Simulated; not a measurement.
# ThCl4 (I4_1/amd): V_Cl-H, q = 0, part 2 of 2

How does the lattice of ThCl4 (I4_1/amd) respond to V_Cl-H at charge 0, and which states lie at the filling edge? The model is a cell of 40 host atoms with 1 Cl taken out and 1 H put in.

Plane-wave PAW DFT, PBEsol; relaxation and single points of a defect supercell.

So far: Set-up; Relaxing the atoms, PBEsol.

**2. Relaxing the atoms, PBEsol (continued)**

Level of this step: plane-wave PAW DFT, PBEsol; relaxation of all atoms of a defect supercell.

Relaxation path:

```tsv
step	energy less that of the first step (eV)	largest force component (eV/Å)
1	0.0000	5.2801
2	-0.9255	1.0430
3	-1.1585	0.4378
4	-1.2691	0.3120
5	-1.3752	0.2327
6	-1.4494	0.1401
7	-1.4462	0.3546
8	-1.4586	0.0751
9	-1.4633	0.0092
10	-1.4633	0.0093
11	-1.4638	0.0151
```

Relaxation step 7 was tried and not accepted.

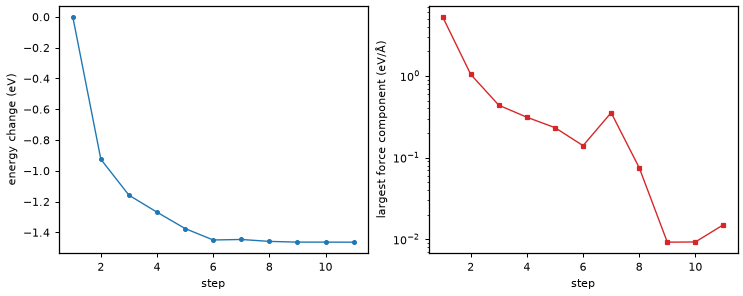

Energy and largest force along the relaxation.

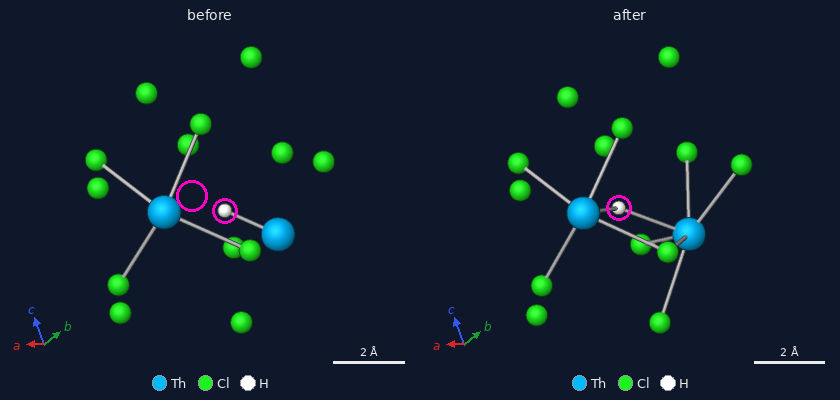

Before and after: the atoms that start within 5 Å of the centre. H40, which moves most, is ringed if it is among them. A ring with no atom in it marks the empty centre. Bonds to atoms that aren't drawn are left out.

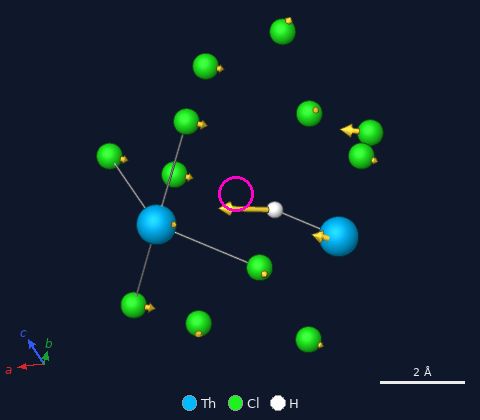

Displacements in the relaxation from the typed sites near the centre, exaggerated, the mean shift taken out; the longest in the cell stands for 0.95 Å. A ring marks the centre wherever it is empty. Bonds to atoms that aren't drawn are left out.

The atoms that moved most (Å, from the sites as typed, ahead of the random displacement, the mean shift of all atoms taken out):

```tsv
atom	dx	dy	dz	length
H40	-0.001	0.845	0.441	0.953
Cl12	-0.023	0.346	0.083	0.357
Cl37	0.025	0.312	0.077	0.322
Cl11	-0.204	-0.023	0.010	0.205
Cl15	0.006	-0.197	-0.040	0.201
Cl38	-0.006	-0.191	-0.042	0.195
Cl10	0.191	-0.025	0.008	0.193
Th7	0.000	0.145	0.074	0.163
```

Final coordinates:

```xyz
40
Lattice="0.0000 8.4476 7.4971 8.4476 0.0000 7.4971 8.4476 8.4476 0.0000" Properties=species:S:1:pos:R:3 pbc="T T T"
Th   12.6594    8.4259    5.6244
Th    8.4548    4.2123    9.3178
Th    4.2488    8.4267    5.6235
Th    8.4548   12.5832    9.3224
Th    0.0056   -0.0736   -0.0419
Th    4.2385    4.1923    3.7305
Th    8.4538    8.5944    7.5731
Th   12.6701   12.6401   11.2267
Cl    8.4543    2.6221    6.9075
Cl    4.4214    6.8574    3.2104
Cl   12.4744   15.3068   10.7093
Cl    9.9980    8.7959    5.1589
Cl    5.7895    4.3308    8.8084
Cl   10.0375    8.3356   12.5507
Cl    5.8032   12.4765    8.7847
Cl    6.8885    4.2311    4.2671
Cl   11.1151    8.3297    8.0669
Cl   15.3339   12.5254   11.7649
Cl    2.6553    8.4592    8.0232
Cl   12.7807    5.7631    6.1519
Cl    8.4497    9.9831    2.3460
Cl    4.1367    5.7650    6.1544
Cl    8.4620    9.9637   10.0126
Cl    8.4634    6.8372    2.3669
Cl   12.8045   11.0802    6.1570
Cl    8.4472    6.8467    9.9332
Cl    4.1133   11.0809    6.1564
Cl   14.2517    8.4482    8.0239
Cl    1.5757    4.0851    4.2696
Cl    5.7919    8.3505    8.0678
Cl   10.0224   12.6688   11.7657
Cl    4.2379    1.5320    3.1934
Cl    8.4566    5.9099    6.9393
Cl   12.6663    9.9799   10.6890
Cl    8.4451   14.0894    6.9180
Cl   11.1198    4.3287    8.8093
Cl    6.9118    8.7612    5.1536
Cl   11.1053   12.4827    8.7826
Cl    6.8697    8.3525   12.5503
H     8.4531   10.9414    7.5972
```

The largest force component ends at 0.0151 eV/Å, within the tolerance of 0.02 eV/Å. The energy fell by 1.46 eV, counted from the randomly displaced start.

The atoms nearest to the centre after the run:

```tsv
atom	distance (Å)
H40	0.669
Th7	2.586
Th4	2.797
Cl35	2.985
Cl23	3.269
Cl12	3.307
Cl37	3.327
Cl18	3.412
Cl29	3.421
```

Neighbours of the added atoms: H40: Th7 2.35, Th4 2.38, Cl23 2.61 Å.

**3. Single point**

Defect states can disperse in a cell of this size, so the energy is taken again at a 2×2×2 shifted mesh, on the relaxed structure. This run also reports how far each state near the gap is spread.

The sampling is now a 2×2×2 shifted mesh.

q0.point/input.yaml reads:

```yaml
crystal:
  checkpoint: "../q0.relax.run"
  host: checkpoint
basis:
  ecutwfc: 420
  xc_grid: 2
hamiltonian:
  xc: pbesol
kpoints:
  mp_grid: { grid: [2, 2, 2], shift: [0.5, 0.5, 0.5] }
scf:
  occupations: { method: fermi_dirac, width: 0.01 }
  max_iter: 100
output:
  forces: true
  eigenvalues: true
  charged_corrections:
    epsilon: [4.06, 4.06, 3.65]
    static_epsilon: [11.69, 11.69, 6.61]
    defect_position: [0.620679, 0.30619, 0.69381]
  eigenstates: { localisation: true }
  populations: true
  band_densities: [{ bands: [v1, v1] }, { bands: [c1, c1] }]
  write_density: true
  write_potential: true
  volumetric_format: npy
checkpoint:
  read: "../q0.relax.run"
  write: "../q0.point.run"
  compress: false
  write_wavefunctions: false
  write_every: 100000
```

The run is started by

```bash
$ dft run input.yaml --threads 4 --pin off --max-ram 7536MiB --backend cpu --events-out ev --progress --plain --runs-dir out
```

Numbers of over 12 decimals in the logs are rounded to 6 here.

The program printed:

```text
[...]
crystal.checkpoint: the structure is that of <dir>, a `relax` run, at its step 11: its result, under pbesol at a charge of 0 e; 40 atoms read, 0 with a starting moment; crystal.structure_sha256 for this input is
Th: projections on atomic orbitals take those of the free atom [Xe 4f14 5d10] 5f0 6s2 6p6 6d2 7s2, of charge +0.00 (hamiltonian.pseudopotentials.projection_atoms); [...]
[...]
Crystal: 40 atoms, lattice volume = 1070.020 Å³
Basis set: ecut = 420 eV, 20853 PW (Γ), exchange–correlation on 160×160×160 points (8 copies of the dense FFT grid, shifted against one another)
Bands: 197, of which v1, the nominal top of the filled ones, is band 157 counted from 1 (156 counted from 0)
Symmetry: 1 space group operations
[...]
k-points: 4 of 8 (time reversal used)
[...]
Stability of the state it starts from, as read at its close in the unpolarized treatment: not read negative (Ritz values of 1 − χ₀K, real part plus size of imaginary part, from 1.0 to 1.5, by its mixing steps under no symmetry)
[...]
iter 1 solved again at ethr=1.20e-7 eV; its pass at ethr=3.10e-3 eV (dr2=3.76e-4 eV) is discarded
[...]
SCF iter   5: F=-137433.441248 eV  HF=-137433.441248 eV  |F-HF|=1.72e-8  |Δ(HF+E_count)|=   1.21e-7  Δρ=8.75e-7  dr2=2.03e-8  ethr=3.18e-11  ⟨swp⟩=11.2  Hψ=5437  notcnv=0
SCF 1 converged in 5 iterations: F = -137433.441248 eV  dr2 = 2.03e-8
[...]
SCF converged after 5 iterations
Free energy (F): -137433.441248 eV
[...]
Internal energy: -137433.441248 eV  (E = F + TS)
E sigma→0 (E₀):  -137433.441248 eV
Fermi energy:    5.980852 eV
[...]
--- Forces (eV/Å), atoms counted from 1 ---
  atom   1  Th    -0.00665109     0.01572589    -0.00132735
  atom   2  Th    -0.00446766     0.00548161     0.00333253
  [... 1 atom left out ...]
  atom   4  Th    -0.00571734     0.02086244    -0.00315854
  [... 2 atoms left out ...]
  atom   7  Th     0.00714156    -0.02345881    -0.01537577
  [... 4 atoms left out ...]
  atom  12  Cl     0.00353158     0.00035504     0.01591231
  [... 2 atoms left out ...]
  atom  15  Cl     0.00155787     0.00220387    -0.00058433
  [... 2 atoms left out ...]
  atom  18  Cl    -0.00617753     0.00105507    -0.00679813
  [... 4 atoms left out ...]
  atom  23  Cl    -0.00040211    -0.00737059    -0.00070758
  [... 5 atoms left out ...]
  atom  29  Cl     0.00176749     0.00064029    -0.00608357
  [... 5 atoms left out ...]
  atom  35  Cl     0.00263108     0.00886100     0.01061353
  [... 1 atom left out ...]
  atom  37  Cl    -0.00377500     0.00459952     0.00544186
  [... 2 atoms left out ...]
  atom  40  H     -0.00074917    -0.00746519     0.00449738
  max |Σ_I F_I| component: 8.03e-5 eV/Å
--- Band table (eV) ---
[...]
[... further k-points left out ...]
--- Löwdin populations: 40 sites ---
  site symbol       q [e]
     0     Th     11.2187
     1     Th     11.2020
  [... 1 atom left out ...]
     3     Th     11.2332
  [... 2 atoms left out ...]
     6     Th     11.1782
  [... 4 atoms left out ...]
    11     Cl      7.1619
  [... 2 atoms left out ...]
    14     Cl      7.1641
  [... 2 atoms left out ...]
    17     Cl      7.1724
  [... 4 atoms left out ...]
    22     Cl      7.1098
  [... 5 atoms left out ...]
    28     Cl      7.1720
  [... 5 atoms left out ...]
    34     Cl      7.1769
  [... 1 atom left out ...]
    36     Cl      7.1612
  [... 2 atoms left out ...]
    39      H      1.2348
  spilling = 0.003211 (of n_electrons = 314.000000)
--- Band densities, each state counted as filled ---
  window                                       electrons  max residual (eV)  cut levels
  bands: [v1, v1]                               2.000000             3.3e-9           0
  bands: [c1, c1]                               2.000000             3.9e-4           0
```

Run time: 51 s. Hardware: 4 threads of Arm Neoverse V1, shared host; peak memory 3.7 GiB.

The column dr2 measures how far the density is from self-consistency, as an energy; F and HF (Harris–Foulkes) agree once it is small.

Under PBEsol at a 2×2×2 shifted mesh the largest force component on this structure is 0.02 eV/Å.

From eigenstates.tsv, first k-point; energies on the run's zero. The participation number counts the atoms that a state is spread over, of 40; bands count from 0.

```tsv
spin	band	energy (eV)	occupation	participation	largest share on	share
both	151	3.606	2.00	24.9	Cl22	0.08
both	152	3.616	2.00	20.4	Cl20	0.10
both	153	3.649	2.00	26.9	Cl26	0.09
both	154	3.663	2.00	23.2	Cl21	0.09
both	155	3.858	2.00	25.1	Cl33	0.08
both	156	4.246	2.00	3.9	H40	0.48
both	157	7.731	0.00	9.7	Th7	0.19
both	158	7.740	0.00	9.6	Th7	0.16
both	159	7.752	0.00	8.6	Th5	0.21
both	160	7.757	0.00	8.3	Th5	0.20
both	161	7.772	0.00	10.0	Th1	0.15
```

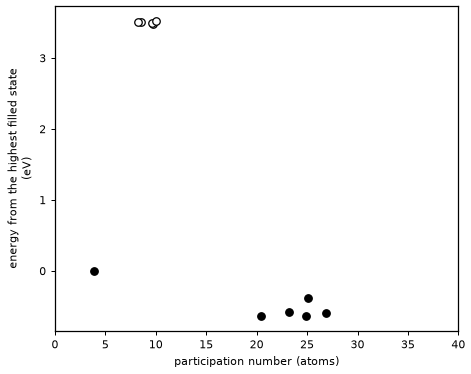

States next to the filling edge at the first k-point: energy against spread. Filled marks are occupied, open marks empty.

Under PBEsol at the first k-point of a 2×2×2 shifted mesh, the highest filled state is spread over 4 of 40 atoms, and the lowest empty one, 3.49 eV above it, is spread over 10 of 40 atoms.

Valence electrons by atom (Löwdin), nearest atoms first, with the excess over far atoms of the same element, which can also hold differences between inequivalent host sites (the log counts sites from 0):

```tsv
atom	distance from the centre (Å)	electrons	excess
H40	0.67	1.235	-
Th7	2.59	11.178	-0.033
Th4	2.80	11.233	0.022
Cl35	2.99	7.177	0.014
Cl23	3.27	7.110	-0.053
Cl12	3.31	7.162	-0.001
Cl37	3.33	7.161	-0.002
Cl18	3.41	7.172	0.010
```

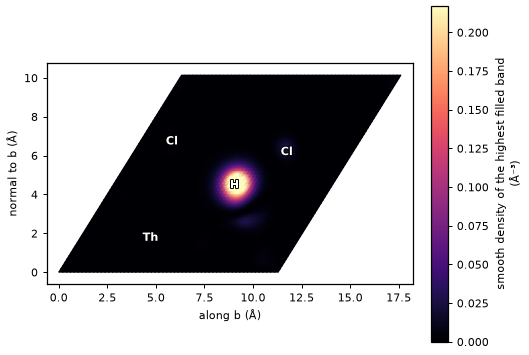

Smooth density of the highest filled band in the bc plane at fractional x = 0.621, through the centre, with atoms of Th and Cl and H within 0.45 Å of it.

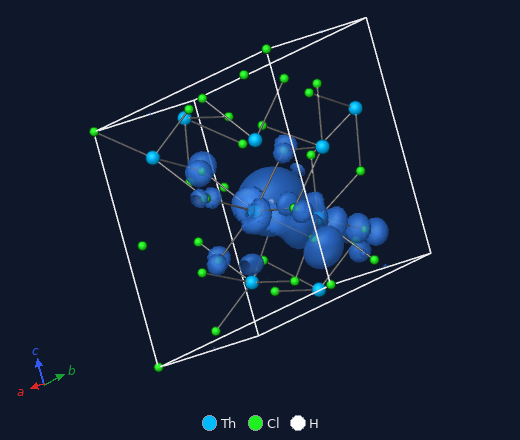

Surface of smooth density of the highest filled band = 0.013 Å⁻³, which holds about 70 % of the integral of its size. Bonds to atoms that aren't drawn are left out.

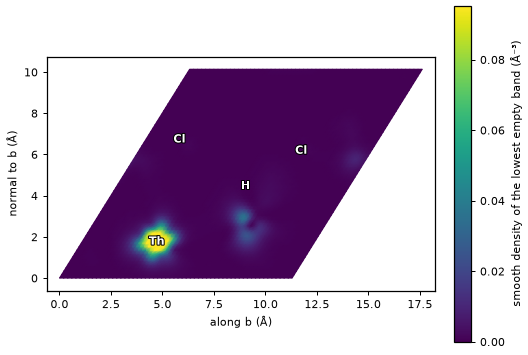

Smooth density of the lowest empty band in the bc plane at fractional x = 0.621, through the centre, with atoms of Th and Cl and H within 0.45 Å of it.

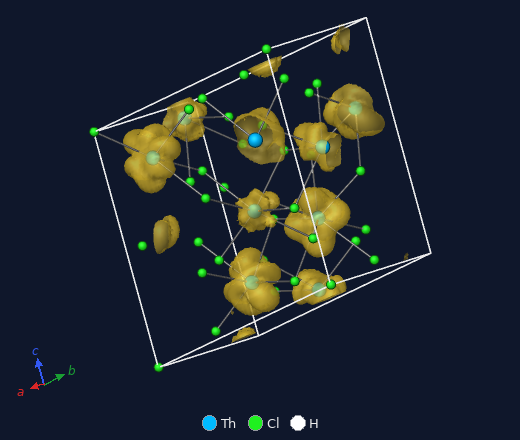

Surface of smooth density of the lowest empty band = 0.0093 Å⁻³, which holds about 70 % of the integral of its size. Bonds to atoms that aren't drawn are left out.

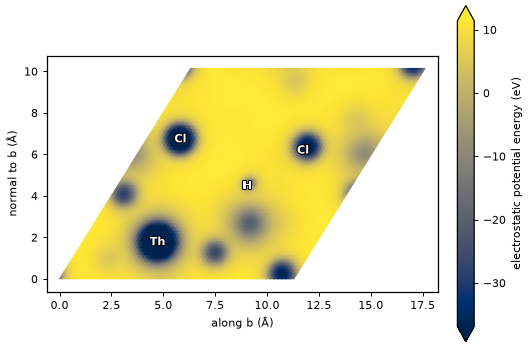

Electrostatic potential energy in the bc plane at fractional x = 0.621, through the centre, with atoms of Th and Cl and H within 0.45 Å of it. With pseudopotentials it is smooth inside the atoms' cores, unlike the true potential.

From the caveats of place-levels on the PBEsol run of this state at a 2×2×2 shifted mesh, each cut to its opening words:

- charge 0: the far atoms show a dipole or second moment of the defect's charge, for which the correction takes or leaves out 0.19 eV: further moments aren't read, and the [...]
- charge 0: its displacements don't fall off away from the defect: farther atoms stand 0.096 Å off the host's places

**4. Results**

```json
{
 "charge": "0",
 "total moment": "none, the run has no spin polarisation",
 "energy gained in the first finished relaxation of this state as set up": "1.46 eV, from the start as set up",
 "largest displacement from the places given at the start": "0.95 Å",
 "atoms nearest to the centre": "H 0.67, Th 2.59, Th 2.80, Cl 2.99, Cl 3.27, Cl 3.31, Cl 3.33 Å",
 "highest filled state at the first k-point": "spread over 4 of 40 atoms",
 "lowest empty state at the first k-point": "3.49 eV above it, spread over 10 of 40 atoms"
}
```

At charge 0 the cell relaxes by 1.46 eV from its start (a figure that depends in part on that start) in its first finished relaxation; after the last one (PBEsol) atoms stand up to 0.95 Å from the places given at the start; at the first k-point the highest filled state is spread over 4 of 40 atoms and the lowest empty one lies 3.49 eV above it. place-levels (PBEsol) holds charge 0 at 0 μB (lowest) and 2 μB (3.08 eV over the lowest), and puts (+1/0) at 0.54 eV above the valence top, with a gap of 3.72 eV. The energy fell by 1.464 eV from the randomly displaced start; against the sites as typed, H40 ends farthest off, by 0.95 Å, once the mean shift is taken out. Limits: PBEsol makes the gap too small and tends to spread out bound carriers; spin–orbit coupling, which can matter with heavy atoms, is left out.

[Logs are printed without paths, hosts, clocks, repeated set-up lines and the standing remarks that a program may print on its own settings, such as how far it seeks lower states.]

[Hosts, paths, dates, database ids (printed as entryN), source tags and the programs' standing remarks are cut or masked in the printed files.]

[A defect's name tells the site on which it was built; relaxed atoms can leave that site.]

[For some hosts the program warned that the k-mesh of the response run may be too coarse for force constants and the static dielectric constant; such warnings are not shown here.]
